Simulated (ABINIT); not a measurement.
# CuCl (Nantokite): a self-consistent loop beyond G0W0, cycle by cycle

Aim: iterate the self-energy on CuCl (Nantokite) and follow the gap from cycle to cycle.

Main program and level: ABINIT 10.8.3; PBE and many-body steps on it, plane waves.

The database entry behind the starting cell differs from later determinations by our own check (0.1 to 0.3 % short, probably kX units), so it need not match the best structure at ambient conditions.

In doubt: a PseudoDojo file used here is known to give poor structures and forces, which bears on pressures, cells, forces and phonons.

### 1. The starting structure

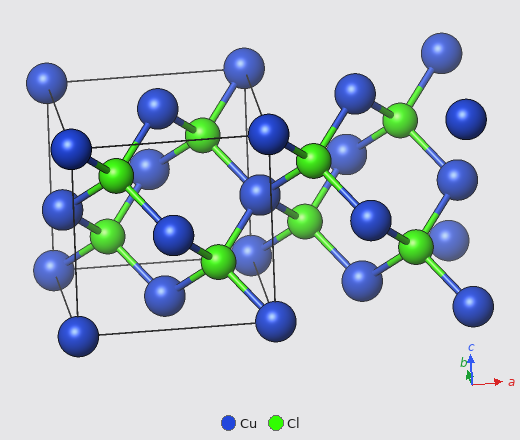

Start, viewed slightly off an axis; copper blue, chlorine green. 2×1×1 cells are drawn. This picture shows the conventional cell, with its axes. Bonds to atoms that aren't drawn are left out. Some periodic images of atoms are drawn too.

The cell and positions come from the Crystallography Open Database and are kept as given unless a step says otherwise.

### 2. Empty states on the mesh, 4×4×4 mesh, 124 bands

This step: ABINIT 10.8.3; DFT, PBE, plane waves, norm-conserving pseudopotentials.

The sums over transitions need many empty states on a uniform mesh; this step solves for them.

The input, run.abi:

```
acell 3*1.0 Angstrom
rprim 
  -0.000000000000 2.702850000000 2.702850000000
  2.702850000000 -0.000000000000 2.702850000000
  2.702850000000 2.702850000000 -0.000000000000
ntypat 2
znucl 29 17
natom 2
typat 1 2
xred 
  0.000000000000 0.000000000000 0.000000000000
  0.250000000000 0.250000000000 0.250000000000
pp_dirpath "pseudos"
pseudos "Cu.upf, Cl.upf"
ecut 42
ngkpt 4 4 4
nshiftk 1
shiftk 0 0 0
kptopt 1
chksymbreak 0
irdden 1
istwfk *1
nband 124
prtvol 0
optdriver 6
gwr_task "HDIAGO"
paral_kgb 0
occopt 1
indata_prefix "in"
outdata_prefix "out"
tmpdata_prefix "tmp"
```

Launch:

```bash
$ OMP_NUM_THREADS=1 mpirun -n 8 abinit run.abi > log
```

Log:

```text
.Version 10.8.3 of ABINIT. v10.8.2 released Aug 2026.

 Symmetries : space group F-4 3 m (#216); Bravais cF (face-center cubic)
[... echo of the input left out ...]
== DATASET  1 ==================================================================
-   mpi_nproc: 8, omp_nthreads: 1 (-1 if OMP is not activated)

--- !DatasetInfo
iteration_state: {dtset: 1, }
dimensions: {natom: 2, nkpt: 8, mband: 124, nsppol: 1, nspinor: 1, nspden: 1, mpw: 3490, }
cutoff_energies: {ecut:  42.0, pawecutdg:  -1.0, }
[...]
Direct band gap semiconductor
 Fundamental gap:     0.533 (eV)
   VBM:     4.477 (eV) at k: [ 0.0000E+00,  0.0000E+00,  0.0000E+00]
   CBM:     5.010 (eV) at k: [ 0.0000E+00,  0.0000E+00,  0.0000E+00]
 Direct gap:         0.533 (eV) at k: [ 0.0000E+00,  0.0000E+00,  0.0000E+00]

== END DATASET(S) ==============================================================
================================================================================

 -outvars: echo values of variables after computation  --------
           etotal      0.0000000000E+00
            nband         124
             nkpt           8
          spgroup         216
 [... the other variables as echoed above ...]

 Calculation completed.
```

Elapsed: 31 s, on 8 MPI ranks of Arm Neoverse V2, shared host; peak memory 5.6 GiB; 4.1 min of CPU time.

This step gave:

- gap: 0.5332 eV
- k of the valence top: 0, 0, 0
- k of the conduction bottom: 0, 0, 0
- least direct gap: 0.5332 eV
- k points computed: 8
- lowest point of the top converged band, above the valence top: 96.9721 eV

On this mesh the gap is 0.533 eV.

The density comes from a self-consistent run that is not shown.

### 3. Screening, 4×4×4 mesh, 116 bands, screening to 163.3 eV

The RPA dielectric matrix is built and inverted for each q.

This step: RPA screening on PBE, plane waves, norm-conserving pseudopotentials.

Changes to run.abi since step 2:

```diff
@@ -20,10 +20,11 @@
 chksymbreak 0
-irdden 1
 istwfk *1
-nband 124
-prtvol 0
-optdriver 6
-gwr_task "HDIAGO"
-paral_kgb 0
 occopt 1
+irdwfk 1
+optdriver 3
+nband 116
+ecuteps 6
+inclvkb 2
+awtr 1
+symchi 1
 indata_prefix "in"
```

Log:

```text
.Version 10.8.3 of ABINIT. v10.8.2 released Aug 2026.

 Symmetries : space group F-4 3 m (#216); Bravais cF (face-center cubic)
[... echo of the input left out ...]
== DATASET  1 ==================================================================
-   mpi_nproc: 8, omp_nthreads: 1 (-1 if OMP is not activated)

--- !DatasetInfo
iteration_state: {dtset: 1, }
dimensions: {natom: 2, nkpt: 8, mband: 116, nsppol: 1, nspinor: 1, nspden: 1, mpw: 3490, }
cutoff_energies: {ecut:  42.0, pawecutdg:  -1.0, }
electrons: {nelect:   2.60000000E+01, charge:   0.00000000E+00, occopt:   1.00000000E+00, tsmear:   1.00000000E-02, }

 SCREENING: Calculation of the susceptibility and dielectric matrices

 Based on a program developped by R.W. Godby, V. Olevano, G. Onida, and L. Reining.
 Incorporated in ABINIT by V. Olevano, G.-M. Rignanese, and M. Torrent.
.Using double precision arithmetic ; gwpc =  8

[... cell and pseudopotentials left out ...]
--------------------------------------------------------------------------------

 ==== K-mesh for the wavefunctions ====
 Number of points in the irreducible wedge :     8
[... list of points left out ...]
 Together with 24 symmetry operations and time-reversal symmetry
 yields    64 points in the full Brillouin Zone.

 ==== Q-mesh for the screening function ====
 Number of points in the irreducible wedge :     8
[... list of points left out ...]
 Together with 24 symmetry operations and time-reversal symmetry
 yields    64 points in the full Brillouin Zone.

 setmesh: FFT mesh size selected  =    30x   30x   30
          total number of points  =        27000

 vcoul_init : cutoff-mode = AUXILIARY_FUNCTION
 q-points for optical limit:   1
     1)      0.000010    0.000020    0.000030

- screening: taking advantage of time-reversal symmetry
- Maximum band index for partially occupied states nbvw = 13
- Remaining bands to be divided among processors   nbcw = 103
- Number of bands treated by each node ~12

 Number of electrons calculated from density =   26.0000; Expected =   26.0000
 average of density, n =  0.097562
 r_s =    1.3475
 omega_plasma =   30.1298 [eV]

 calculating chi0 at frequencies [eV] :
  1    0.000000E+00    0.000000E+00
  2    0.000000E+00    3.012979E+01

--------------------------------------------------------------------------------
  q-point number  1        q = ( 0.000000, 0.000000, 0.000000) [r.l.u.]
--------------------------------------------------------------------------------
[... chi0 elements left out ...]
 For q-point:  0.000010 0.000020 0.000030
  dielectric constant =  15.0260
  dielectric constant without local fields =  15.4132

  Average fulfillment of the sum rule on Im[epsilon] for q-point    1 :     51.78  [%]
[... wings left out ...]
  q-point number  2        q = ( 0.250000, 0.000000, 0.000000) [r.l.u.]
--------------------------------------------------------------------------------
[... chi0 elements left out ...]
  Average fulfillment of the sum rule on Im[epsilon] for q-point    2 :     60.06  [%]

 [... 6 further q-points ...]
```

Wall time 14 s (8 MPI ranks); peak memory 1.4 GiB.

This step gave:

```yaml
eps_infinity_with_local_fields_on_this_mesh_along_the_program_s_q_direction: 15.03
the_same_without_local_fields: 15.41
plasma_frequency: 30.13 eV
plane_waves_in_the_screening_matrix: 169
```

Local fields lower ε∞ by 3 %. On a Γ-centred mesh this coarse the value itself is usually too large, while a short band sum pulls it down.

### 4. G0W0

The self-energy is evaluated for the states that the input lists, and the levels follow from it, in one-shot runs by the linearised quasiparticle equation.

This step: G0W0 on PBE, plane waves, norm-conserving pseudopotentials.

Changes to run.abi since step 3:

```diff
@@ -23,8 +23,15 @@
 irdwfk 1
-optdriver 3
+optdriver 4
 nband 116
+gwcalctyp 0
+ecutsigx 42
+symsigma 1
+nkptgw 1
+kptgw 
+  0.0000000000 0.0000000000 0.0000000000
+bdgw 
+  11 17
 ecuteps 6
-inclvkb 2
-awtr 1
-symchi 1
+irdscr 1
+ppmodel 1
 indata_prefix "in"
```

Log:

```text
.Version 10.8.3 of ABINIT. v10.8.2 released Aug 2026.

 Symmetries : space group F-4 3 m (#216); Bravais cF (face-center cubic)
[... echo of the input left out ...]
== DATASET  1 ==================================================================
-   mpi_nproc: 8, omp_nthreads: 1 (-1 if OMP is not activated)

--- !DatasetInfo
iteration_state: {dtset: 1, }
dimensions: {natom: 2, nkpt: 8, mband: 116, nsppol: 1, nspinor: 1, nspden: 1, mpw: 3490, }
cutoff_energies: {ecut:  42.0, pawecutdg:  -1.0, }
electrons: {nelect:   2.60000000E+01, charge:   0.00000000E+00, occopt:   1.00000000E+00, tsmear:   1.00000000E-02, }

 SIGMA: Calculation of the GW corrections

 Based on a program developped by R.W. Godby, V. Olevano, G. Onida, and L. Reining.
 Incorporated in ABINIT by V. Olevano, G.-M. Rignanese, and M. Torrent.
.Using double precision arithmetic ; gwpc =  8

[... cell and pseudopotentials left out ...]
--------------------------------------------------------------------------------

 ==== K-mesh for the wavefunctions ====
 Number of points in the irreducible wedge :     8
[... list of points left out ...]
 Together with 24 symmetry operations and time-reversal symmetry
 yields    64 points in the full Brillouin Zone.

 ==== Q-mesh for screening function ====
 Number of points in the irreducible wedge :     8
[... list of points left out ...]
 Together with 24 symmetry operations and time-reversal symmetry
 yields    64 points in the full Brillouin Zone.

 vcoul_init : cutoff-mode = AUXILIARY_FUNCTION
 q-points for optical limit:   1
     1)      0.000010    0.000020    0.000030
 setmesh: FFT mesh size selected  =    45x   45x   45
          total number of points  =        91125

 Number of electrons calculated from density =   26.0000; Expected =   26.0000
 average of density, n =  0.097562
 r_s =    1.3475
 omega_plasma =   30.1298 [eV]

 === KS Band Gaps ===
  >>>> For spin  1
   Minimum direct gap =   0.5332 [eV], located at k-point      :   0.0000  0.0000  0.0000
   Fundamental gap    =   0.5332 [eV], Top of valence bands at :   0.0000  0.0000  0.0000
                                       Bottom of conduction at :   0.0000  0.0000  0.0000
 SIGMA fundamental parameters:
 PLASMON POLE MODEL  1
 number of plane-waves for SigmaX                 3479
 number of plane-waves for SigmaC and W            169
 number of plane-waves for wavefunctions          3479
 number of bands                                   116
 number of independent spin polarizations            1
 number of spinorial components                      1
 number of k-points in IBZ                           8
 number of q-points in IBZ                           8
 number of symmetry operations                      24
 number of k-points in BZ                           64
 number of q-points in BZ                           64
 number of frequencies for dSigma/dE                 9
 frequency step for dSigma/dE [eV]                0.25
 number of omega for Sigma on real axis              0
 max omega for Sigma on real axis  [eV]           0.00
 zcut for avoiding poles [eV]                     0.10

 EPSILON^-1 parameters (SCR file):
 dimension of the eps^-1 matrix on file            169
 dimension of the eps^-1 matrix used               169
 number of plane-waves for wavefunctions          3479
 number of bands                                   116
 number of q-points in IBZ                           8
 number of frequencies                               2
 number of real frequencies                          1
 number of imag frequencies                          1

 matrix elements of self-energy operator (all in [eV])

 Perturbative Calculation

--- !SelfEnergy_ee
iteration_state: {dtset: 1, }
kpoint     : [   0.000,    0.000,    0.000, ]
spin       : 1
KS_gap     :    0.533
QP_gap     :    1.092
Delta_QP_KS:    0.559
data: !SigmaeeData |
     Band     E0 <VxcDFT>   SigX SigC(E0)      Z dSigC/dE  Sig(E)    E-E0       E
       11   4.477 -28.892 -35.810   6.326   0.744  -0.345 -29.332  -0.440   4.037
       12   4.477 -28.892 -35.810   6.326   0.744  -0.345 -29.332  -0.440   4.037
       13   4.477 -28.892 -35.810   6.326   0.744  -0.345 -29.332  -0.440   4.037
       14   5.010 -10.297  -5.901  -4.250   0.815  -0.227 -10.178   0.119   5.129
       15  11.118 -11.248  -5.973  -4.647   0.811  -0.233 -10.739   0.509  11.627
       16  11.118 -11.248  -5.973  -4.647   0.811  -0.233 -10.739   0.509  11.627
       17  11.118 -11.248  -5.973  -4.647   0.811  -0.233 -10.739   0.509  11.627

== END DATASET(S) ==============================================================
================================================================================

 -outvars: echo values of variables after computation  --------
           etotal      0.0000000000E+00
            nband         116
             nkpt           8
          spgroup         216
 [... the other variables as echoed above ...]

 Calculation completed.
```

Elapsed: 3.3 s, on 8 MPI ranks; peak memory 1.1 GiB; 26 s of CPU time.

Numbers from this step:

| Quantity | Value |
| --- | --- |
| G0W0 gap on the points computed | 1.092 eV |
| starting gap on the mesh | 0.5332 eV |
| k of the valence top | 0, 0, 0 |
| k of the conduction bottom | 0, 0, 0 |
| Z at the valence top | 0.744 |
| Z at the conduction bottom | 0.815 |
| least direct G0W0 gap on the computed points | 1.092 eV |

The gap on the mesh goes from 0.53 eV to 1.09 eV, a correction of +0.56 eV.

### 5. evGW0, cycle 1

This step: evGW0 on PBE, plane waves, norm-conserving pseudopotentials.

Changes to run.abi since step 4:

```diff
@@ -25,10 +25,24 @@
 nband 116
-gwcalctyp 0
+gwcalctyp 10
 ecutsigx 42
 symsigma 1
-nkptgw 1
+nkptgw 8
 kptgw 
   0.0000000000 0.0000000000 0.0000000000
+  0.2500000000 0.0000000000 0.0000000000
+  0.5000000000 0.0000000000 0.0000000000
+  0.2500000000 0.2500000000 0.0000000000
+  0.5000000000 0.2500000000 0.0000000000
+  -0.2500000000 0.2500000000 0.0000000000
+  0.5000000000 0.5000000000 0.0000000000
+  -0.2500000000 0.5000000000 0.2500000000
 bdgw 
-  11 17
+  6 23
+  6 23
+  6 23
+  6 23
+  6 23
+  6 23
+  6 23
+  6 23
 ecuteps 6
```

Log:

```text
.Version 10.8.3 of ABINIT. v10.8.2 released Aug 2026.

 Symmetries : space group F-4 3 m (#216); Bravais cF (face-center cubic)
[... echo of the input left out ...]
== DATASET  1 ==================================================================
-   mpi_nproc: 8, omp_nthreads: 1 (-1 if OMP is not activated)

--- !DatasetInfo
iteration_state: {dtset: 1, }
dimensions: {natom: 2, nkpt: 8, mband: 116, nsppol: 1, nspinor: 1, nspden: 1, mpw: 3490, }
cutoff_energies: {ecut:  42.0, pawecutdg:  -1.0, }
electrons: {nelect:   2.60000000E+01, charge:   0.00000000E+00, occopt:   1.00000000E+00, tsmear:   1.00000000E-02, }

 SIGMA: Calculation of the GW corrections

 Based on a program developped by R.W. Godby, V. Olevano, G. Onida, and L. Reining.
 Incorporated in ABINIT by V. Olevano, G.-M. Rignanese, and M. Torrent.
.Using double precision arithmetic ; gwpc =  8

[... cell and pseudopotentials left out ...]
--------------------------------------------------------------------------------

 ==== K-mesh for the wavefunctions ====
 Number of points in the irreducible wedge :     8
[... list of points left out ...]
 Together with 24 symmetry operations and time-reversal symmetry
 yields    64 points in the full Brillouin Zone.

 ==== Q-mesh for screening function ====
 Number of points in the irreducible wedge :     8
[... list of points left out ...]
 Together with 24 symmetry operations and time-reversal symmetry
 yields    64 points in the full Brillouin Zone.

 vcoul_init : cutoff-mode = AUXILIARY_FUNCTION
 q-points for optical limit:   1
     1)      0.000010    0.000020    0.000030
 setmesh: FFT mesh size selected  =    45x   45x   45
          total number of points  =        91125

 Number of electrons calculated from density =   26.0000; Expected =   26.0000
[...]
spin       : 1
KS_gap     :    4.524
QP_gap     :    5.262
Delta_QP_KS:    0.737
data: !SigmaeeData |
     Band     E_DFT   <VxcDFT>   E(N-1)  <Hhartree>   SigX  SigC[E(N-1)]    Z     dSigC/dE  Sig[E(N)]  DeltaE  E(N)_pert E(N)_diago
[...]
--- !SelfEnergy_ee
iteration_state: {dtset: 1, }
kpoint     : [  -0.250,    0.500,    0.250, ]
spin       : 1
KS_gap     :    5.822
QP_gap     :    6.586
Delta_QP_KS:    0.764
data: !SigmaeeData |
     Band     E_DFT   <VxcDFT>   E(N-1)  <Hhartree>   SigX  SigC[E(N-1)]    Z     dSigC/dE  Sig[E(N)]  DeltaE  E(N)_pert E(N)_diago
[...]
22    20.933   -11.935    20.933    32.868    -4.680    -6.410     0.750    -0.334   -11.302     0.633    21.567    21.778
       23    23.790   -10.227    23.790    34.016    -3.631    -6.637     0.756    -0.323   -10.258    -0.031    23.759    23.748

 New Fermi energy :        1.661231E-01 Ha ,    4.520440E+00 eV

 === QP Band Gaps ===
  >>>> For spin  1
   Minimum direct gap =   1.2711 [eV], located at k-point      :   0.0000  0.0000  0.0000
   Fundamental gap    =   1.2711 [eV], Top of valence bands at :   0.0000  0.0000  0.0000
                                       Bottom of conduction at :   0.0000  0.0000  0.0000

 writing QP data on file : out_QPS

 Convergence of QP corrections
 >>>>> For spin  1 <<<<<
.  kptgw no:  1; Maximum DeltaE = (   0.000   0.000) for band index:  3
.  kptgw no:  2; Maximum DeltaE = (   0.952  -0.001) for band index:  1
.  kptgw no:  3; Maximum DeltaE = (   0.744   0.003) for band index:  1
[...]
.  kptgw no:  7; Maximum DeltaE = (   0.606   0.001) for band index:  1
.  kptgw no:  8; Maximum DeltaE = (   0.902  -0.001) for band index:  2

== END DATASET(S) ==============================================================
================================================================================

 -outvars: echo values of variables after computation  --------
           etotal      0.0000000000E+00
            nband         116
             nkpt           8
          spgroup         216
 [... the other variables as echoed above ...]

 Calculation completed.
```

Wall time 63 s (8 MPI ranks); peak memory 2.9 GiB.

This step gave:

- quasiparticle gap on the mesh: 1.271 eV
- gap of the density functional on the mesh: 0.5332 eV
- k of the valence top: 0, 0, 0
- k of the conduction bottom: 0, 0, 0
- Z at the valence top: 0.744
- Z at the conduction bottom: 0.815
- least direct quasiparticle gap on the computed points: 1.271 eV

Against G0W0 in ABINIT (4×4×4 mesh, 116 bands, screening to 163.3 eV, Godby-Needs plasmon pole), the gap moves by +0.179 eV. This first cycle still uses the starting levels; it takes the full correction, at all points of the mesh, and its linearised value is 1.092 eV.

### 6. evGW0, cycle 2

The corrected levels of the last cycle go back in.

Changes to run.abi since step 5:

```diff
@@ -50,2 +50,3 @@
 ppmodel 1
+irdqps 1
 indata_prefix "in"
```

Log:

```text
.Version 10.8.3 of ABINIT. v10.8.2 released Aug 2026.

 Symmetries : space group F-4 3 m (#216); Bravais cF (face-center cubic)
[... echo of the input left out ...]
== DATASET  1 ==================================================================
-   mpi_nproc: 8, omp_nthreads: 1 (-1 if OMP is not activated)

--- !DatasetInfo
iteration_state: {dtset: 1, }
dimensions: {natom: 2, nkpt: 8, mband: 116, nsppol: 1, nspinor: 1, nspden: 1, mpw: 3490, }
cutoff_energies: {ecut:  42.0, pawecutdg:  -1.0, }
[...]
.  kptgw no:  3; Maximum DeltaE = (  -0.004  -0.000) for band index: 15
[...]
.  kptgw no:  7; Maximum DeltaE = (  -0.073  -0.000) for band index: 15
.  kptgw no:  8; Maximum DeltaE = (  -0.086  -0.000) for band index: 15

== END DATASET(S) ==============================================================
================================================================================

 -outvars: echo values of variables after computation  --------
           etotal      0.0000000000E+00
            nband         116
             nkpt           8
          spgroup         216
 [... the other variables as echoed above ...]

 Calculation completed.
```

Run time: 64 s. Hardware: 8 MPI ranks; peak memory 2.9 GiB; 8.5 min of CPU time.

Numbers from this step:

```yaml
quasiparticle_gap_on_the_mesh: 1.266 eV
gap_of_the_density_functional_on_the_mesh: 0.5332 eV
k_of_the_valence_top: 0, 0, 0
k_of_the_conduction_bottom: 0, 0, 0
least_direct_quasiparticle_gap_on_the_computed_points: 1.266 eV
```

Against the cycle before, the gap moves by −0.005 eV.

[end of part 1 of 3]

[Paths, hosts, dates, memory and timing lines, banners, echoed tables and standing remarks are left out of the program output.]

[Logs are printed without paths, hosts, clocks, repeated set-up lines and the standing remarks that a program may print on its own settings, such as how far it seeks lower states.]

[Runs of the session that timed out or met a known fault of the program may be left out.]

[Hosts, paths, dates, database ids (printed as entryN), source tags and the programs' standing remarks are cut or masked in the printed files.]

[G0W0 gaps are taken among the corrected bands and points alone; a level outside them can change the order at an edge.]

[Where the unnamed code stands beside ABINIT at settings called matched, ABINIT's density can come from a denser mesh and the files from another edition; pairs whose starting gaps differed by over 0.03 eV were left out, so agreement reads better than it is.]
